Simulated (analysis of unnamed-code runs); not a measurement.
# Levels of V_As in a monolayer of As

An As vacancy (V_As) in a single layer of As, cut from the R3̄m crystal, in a cell of 18 atoms before the defect (PBEsol). Dots mark filled levels, one electron each.

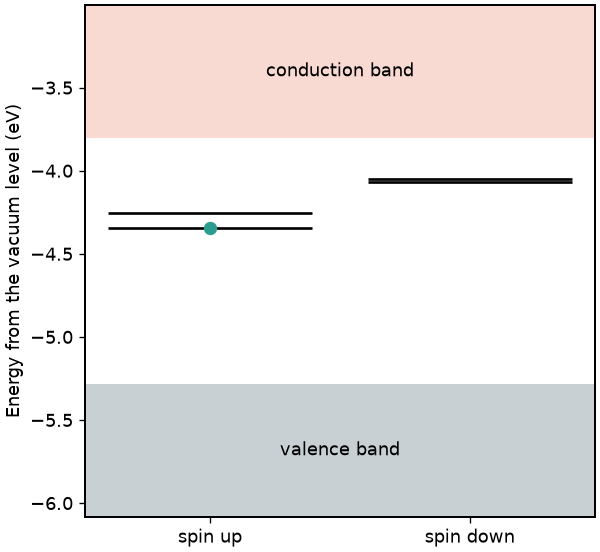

The host's gap runs from 5.28 to 3.80 eV below the vacuum, so it is 1.48 eV wide. PBEsol makes the gap too small as a rule. More than 0.15 eV from its edges the defect has one filled level, 0.94 eV (spin up) above the valence edge, and three empty ones, 1.03 eV (spin up), 1.21 eV (spin down) and 1.23 eV (spin down) above the valence edge. With a total moment of 1 μB the two spins have different levels. The neutral defect costs 1.93 eV if As is exchanged with the pure element. Only a total moment of 1 μB was run, so a state with another moment may lie lower. The layer was cut from the bulk crystal; whether it can stand alone isn't tested. These are one-particle levels of the neutral defect at the zone centre; they show where charge could go, not at which Fermi level the charge changes.

Unless a measurement is named, the values are calculated.

Measured cost of this study's runs, whether or not they are used above (As, cutoff 420 eV), all on 4 threads of Arm Neoverse V1, shared host:

| run | level | atoms | k-mesh | wall time |
| --- | --- | --- | --- | --- |
| cell relaxation | PBEsol | 2 | 10×10×1 | 7.4 s |
| SCF | PBEsol | 18 | 2×2×1 | 4.8 s |
| relaxation of atoms | PBEsol | 18 | 2×2×1 | 43 s |
| SCF and bands | PBEsol | 2 | 6×6×1 | 2.7 s |
| relaxation of atoms | PBEsol, spin-polarised | 17 | 2×2×1 | 5.6 min |
| SCF | PBEsol, spin-polarised | 17 | 2×2×1 | 2.9 min |
